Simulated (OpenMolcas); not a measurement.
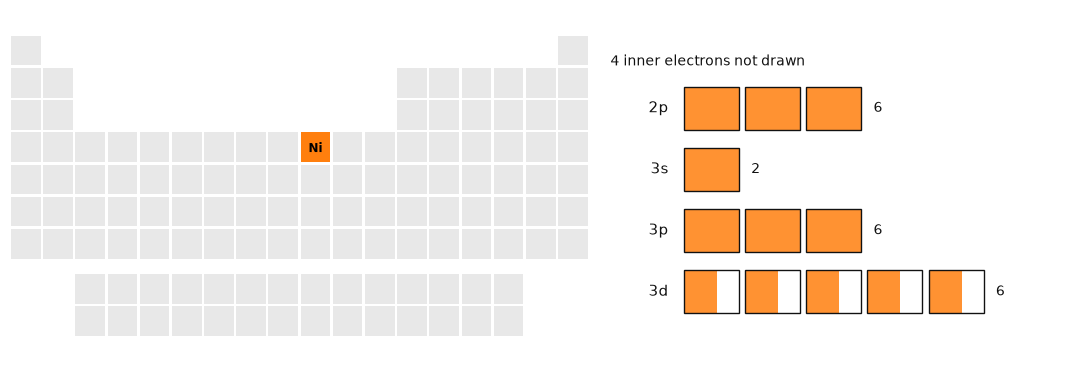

Left, the place of nickel in the periodic table; right, the outer shells of the leading configuration of the lowest level: a box for each of the 2l + 1 orbitals, shaded by the share of the shell that is filled, with the electron count at the right.

## Ni⁴⁺: multiconfigurational calculation (part 1 of 2)

Ni⁴⁺, among 5 point charges of −1 e at 1.99 Å, trigonal bipyramid (D3h), axial distortion 1.04, whose field is part of the energies. Computed at this level: state-averaged CASSCF, active space 6 electrons in the shell 3d, basis ANO-RCC-VDZP, DKH2 scalar Hamiltonian, spin-orbit coupling by RASSI with atomic mean-field integrals (OpenMolcas).

**The program's output (extracts)**
```
--- SEWARD ---
Basis set label: NI.ANO-RCC...5S4P2D1F.

      Electronic valence basis set:
      ------------------
      Associated Effective Charge  28.000000 au
      Associated Actual Charge     28.000000 au
      Nuclear Model: Point charge

      Shell  nPrim  nBasis  Cartesian Spherical Contaminant
         s      21       5        X
         p      15       4        X
         d      10       2                 X
         f       6       1                 X
                  Relativistic Douglas-Kroll-Hess integrals:
                    - DKH order of Hamiltonian: 2
                    - DKH order of Properties : 0
                  Atomic mean-field integrals
--- RASSCF ---
Wave function specifications:
      -----------------------------

      Number of closed shell electrons          18
      Number of electrons in active shells       6
      Max number of holes in RAS1 space          0
      Max nr of electrons in RAS3 space          0
      Number of inactive orbitals                9
      Number of active orbitals                  5
      Number of secondary orbitals              20
      Spin quantum number                      2.0
      State symmetry                             1
Orbital specifications:
      -----------------------

      Symmetry species                           1
                                                 a
      Frozen orbitals                            0
      Inactive orbitals                          9
      Active orbitals                            5
      RAS1 orbitals                              0
      RAS2 orbitals                              5
      RAS3 orbitals                              0
      Secondary orbitals                        20
      Deleted orbitals                           0
      Number of basis functions                 34
      Number of CSFs                             5
      Number of root(s) required                 5
      Iter CI   SX   CI       RASSCF       Energy    max ROT     max BLB   max BLB  Level Ln srch  Step   QN
          iter iter root      energy       change     param      element    value   shift minimum  type update
 Nr of preliminary CI iterations:   1
      Total energies have been shifted. Add                -1000.00 au
        1   1    7    0  -519.34223710    0.00E+00  -2.07E-01*  12  25 1  8.65E-01*  0.00   0.00    SX    NO
        2   1    6    0  -520.19165263   -8.49E-01*  3.62E-02    8  21 1  4.08E-01*  0.00   0.00    SX    NO
        3   1    6    0  -520.22774505   -3.61E-02* -3.19E-02    9  22 1 -9.74E-02*  0.00   0.00    SX    NO
        4   1    6    0  -520.23500543   -7.26E-03* -1.71E-02    8  21 1  7.35E-02*  0.00   0.00    SX    NO
        5   1    6    0  -520.23721131   -2.21E-03* -6.29E-03    9  22 1 -4.06E-02*  0.00   0.63    QN   YES
        6   1    4    0  -520.23841828   -1.21E-03* -2.78E-04   13  26 1  1.11E-03*  0.00   1.04    QN   YES
        7   1    3    0  -520.23841997   -1.70E-06*  3.88E-06    8  21 1  5.37E-05   0.00   1.00    QN   YES
        8   1    3    0  -520.23841998   -1.19E-09  -5.45E-07    8  21 1  6.57E-06   0.00   1.14    QN   YES
      Convergence after  8 iterations
        9   1    3    0  -520.23841998   -1.91E-11  -5.45E-07    8  10 1 -1.22E-07   0.00   1.14    QN   YES
      Natural orbitals and occupation numbers for root  1
      sym 1:   2.000000   1.000000   1.000000   1.000000   1.000000
      Natural orbitals and occupation numbers for root  2
      sym 1:   1.000000   1.000000   1.000000   1.000000   2.000000
      Natural orbitals and occupation numbers for root  3
      sym 1:   1.000000   2.000000   1.000000   1.000000   1.000000
::    RASSCF root number  1 Total energy:  -1520.23949848
::    RASSCF root number  2 Total energy:  -1520.23949848
::    RASSCF root number  3 Total energy:  -1520.23938721
::    RASSCF root number  4 Total energy:  -1520.23938721
::    RASSCF root number  5 Total energy:  -1520.23432849
--- RASSCF ---
Wave function specifications:
      -----------------------------

      Number of closed shell electrons          18
      Number of electrons in active shells       6
      Max number of holes in RAS1 space          0
      Max nr of electrons in RAS3 space          0
      Number of inactive orbitals                9
      Number of active orbitals                  5
      Number of secondary orbitals              20
      Spin quantum number                      1.0
      State symmetry                             1
Orbital specifications:
      -----------------------

      Symmetry species                           1
                                                 a
      Frozen orbitals                            0
      Inactive orbitals                          9
      Active orbitals                            5
      RAS1 orbitals                              0
      RAS2 orbitals                              5
      RAS3 orbitals                              0
      Secondary orbitals                        20
      Deleted orbitals                           0
      Number of basis functions                 34
      Number of CSFs                            45
      Number of root(s) required                45
      Iter CI   SX   CI       RASSCF       Energy    max ROT     max BLB   max BLB  Level Ln srch  Step   QN
          iter iter root      energy       change     param      element    value   shift minimum  type update
 Nr of preliminary CI iterations:   1
      Total energies have been shifted. Add                -1000.00 au
        1   1    6    0  -520.03484600    0.00E+00   8.76E-03   12  25 1 -2.39E-02*  0.00   0.00    SX    NO
        2   1    5    0  -520.03548027   -6.34E-04* -3.49E-03    9  22 1 -1.88E-02*  0.00   0.00    SX    NO
        3   1    5    0  -520.03559728   -1.17E-04* -2.28E-03    9  22 1  8.87E-03*  0.00   0.00    SX    NO
        4   1    5    0  -520.03563643   -3.92E-05* -1.33E-03    9  22 1 -5.55E-03*  0.00   0.00    SX    NO
        5   1    5    0  -520.03565027   -1.38E-05* -4.95E-04    9  22 1  3.26E-03*  0.00   0.63    QN   YES
        6   1    3    0  -520.03565778   -7.51E-06*  1.02E-06   12  25 1 -4.18E-06   0.00   1.00    QN   YES
        7   1    2    0  -520.03565778   -2.93E-11   2.43E-08    8  20 1 -2.34E-07   0.00   1.01    QN   YES
      Convergence after  7 iterations
        8   1    2    0  -520.03565778    5.68E-12   2.43E-08    9  22 1 -3.35E-08   0.00   1.01    QN   YES
      Natural orbitals and occupation numbers for root  1
      sym 1:   1.495689   1.201054   0.606512   1.201055   1.495689
      Natural orbitals and occupation numbers for root  2
      sym 1:   1.606904   1.251512   0.807644   1.236896   1.097044
      Natural orbitals and occupation numbers for root  3
      sym 1:   1.097044   1.606904   0.807634   1.237234   1.251185
::    RASSCF root number  1 Total energy:  -1520.10843382
::    RASSCF root number  2 Total energy:  -1520.10769338
::    RASSCF root number  3 Total energy:  -1520.10769338
::    RASSCF root number  4 Total energy:  -1520.10708903
::    RASSCF root number  5 Total energy:  -1520.10708903
::    RASSCF root number  6 Total energy:  -1520.10622385
::    RASSCF root number  7 Total energy:  -1520.10622385
::    RASSCF root number  8 Total energy:  -1520.10514522
::    RASSCF root number  9 Total energy:  -1520.10514323
::    RASSCF root number 10 Total energy:  -1520.10450586
::    RASSCF root number 11 Total energy:  -1520.10450586
::    RASSCF root number 12 Total energy:  -1520.09205959
::    RASSCF root number 13 Total energy:  -1520.09100162
::    RASSCF root number 14 Total energy:  -1520.09100162
::    RASSCF root number 15 Total energy:  -1520.08661999
::    RASSCF root number 16 Total energy:  -1520.08661584
::    RASSCF root number 17 Total energy:  -1520.08633380
::    RASSCF root number 18 Total energy:  -1520.08633380
::    RASSCF root number 19 Total energy:  -1520.08563679
::    RASSCF root number 20 Total energy:  -1520.08563679
::    RASSCF root number 21 Total energy:  -1520.08550387
::    RASSCF root number 22 Total energy:  -1520.07304985
::    RASSCF root number 23 Total energy:  -1520.07304585
::    RASSCF root number 24 Total energy:  -1520.07224450
::    RASSCF root number 25 Total energy:  -1520.07224450
::    RASSCF root number 26 Total energy:  -1520.07042724
::    RASSCF root number 27 Total energy:  -1520.07042724
::    RASSCF root number 28 Total energy:  -1520.07038786
::    RASSCF root number 29 Total energy:  -1520.07038786
::    RASSCF root number 30 Total energy:  -1520.06999698
--- RASSCF ---
Wave function specifications:
      -----------------------------

      Number of closed shell electrons          18
      Number of electrons in active shells       6
      Max number of holes in RAS1 space          0
      Max nr of electrons in RAS3 space          0
      Number of inactive orbitals                9
      Number of active orbitals                  5
      Number of secondary orbitals              20
      Spin quantum number                      0.0
      State symmetry                             1
Orbital specifications:
      -----------------------

      Symmetry species                           1
                                                 a
      Frozen orbitals                            0
      Inactive orbitals                          9
      Active orbitals                            5
      RAS1 orbitals                              0
      RAS2 orbitals                              5
      RAS3 orbitals                              0
      Secondary orbitals                        20
      Deleted orbitals                           0
      Number of basis functions                 34
      Number of CSFs                            50
      Number of root(s) required                50
      Iter CI   SX   CI       RASSCF       Energy    max ROT     max BLB   max BLB  Level Ln srch  Step   QN
          iter iter root      energy       change     param      element    value   shift minimum  type update
 Nr of preliminary CI iterations:   1
      Total energies have been shifted. Add                -1000.00 au
        1   1    6    0  -519.93468278    0.00E+00  -4.11E-03   12  25 1 -1.13E-02*  0.00   0.00    SX    NO
        2   1    5    0  -519.93484139   -1.59E-04* -1.64E-03    9  22 1 -9.43E-03*  0.00   0.00    SX    NO
        3   1    5    0  -519.93487065   -2.93E-05* -1.07E-03    9  22 1  4.45E-03*  0.00   0.00    SX    NO
        4   1    5    0  -519.93488053   -9.87E-06* -6.27E-04    9  22 1 -2.80E-03*  0.00   0.00    SX    NO
        5   1    4    0  -519.93488402   -3.50E-06* -2.35E-04    9  22 1  1.65E-03*  0.00   0.63    QN   YES
        6   1    2    0  -519.93488594   -1.91E-06*  3.18E-07   12  25 1 -1.21E-06   0.00   1.00    QN   YES
        7   1    2    0  -519.93488594   -5.91E-12  -1.74E-08    9  22 1 -1.62E-07   0.00   1.01    QN   YES
      Convergence after  7 iterations
        8   1    2    0  -519.93488594    0.00E+00  -1.74E-08    9  22 1 -1.44E-08   0.00   1.01    QN   YES
      Natural orbitals and occupation numbers for root  1
      sym 1:   1.033870   1.033869   0.454671   1.738616   1.738974
      Natural orbitals and occupation numbers for root  2
      sym 1:   1.033869   1.033869   0.454671   1.738974   1.738616
      Natural orbitals and occupation numbers for root  3
      sym 1:   1.197091   1.197091   0.781346   1.412236   1.412236
::    RASSCF root number  1 Total energy:  -1520.04286042
::    RASSCF root number  2 Total energy:  -1520.04286042
::    RASSCF root number  3 Total energy:  -1520.04194458
::    RASSCF root number  4 Total energy:  -1520.04194235
::    RASSCF root number  5 Total energy:  -1520.04097844
::    RASSCF root number  6 Total energy:  -1520.04097844
::    RASSCF root number  7 Total energy:  -1520.04067319
::    RASSCF root number  8 Total energy:  -1520.04067319
::    RASSCF root number  9 Total energy:  -1520.04005298
::    RASSCF root number 10 Total energy:  -1520.04005298
::    RASSCF root number 11 Total energy:  -1520.04002129
::    RASSCF root number 12 Total energy:  -1520.03645118
::    RASSCF root number 13 Total energy:  -1520.03645118
::    RASSCF root number 14 Total energy:  -1520.03113015
::    RASSCF root number 15 Total energy:  -1520.03113015
::    RASSCF root number 16 Total energy:  -1520.03037465
::    RASSCF root number 17 Total energy:  -1520.02963086
::    RASSCF root number 18 Total energy:  -1520.02963086
::    RASSCF root number 19 Total energy:  -1520.02800208
::    RASSCF root number 20 Total energy:  -1520.02800208
::    RASSCF root number 21 Total energy:  -1520.02711484
::    RASSCF root number 22 Total energy:  -1520.02711185
::    RASSCF root number 23 Total energy:  -1519.99481697
::    RASSCF root number 24 Total energy:  -1519.97973968
::    RASSCF root number 25 Total energy:  -1519.97973968
::    RASSCF root number 26 Total energy:  -1519.97641352
::    RASSCF root number 27 Total energy:  -1519.97641352
::    RASSCF root number 28 Total energy:  -1519.97607019
::    RASSCF root number 29 Total energy:  -1519.93766278
::    RASSCF root number 30 Total energy:  -1519.93748831
```

(Continued in part 2.) Outcome of the run: converged.

The OpenMolcas run behind this needed 18 s of wall time on one thread (processor not recorded).
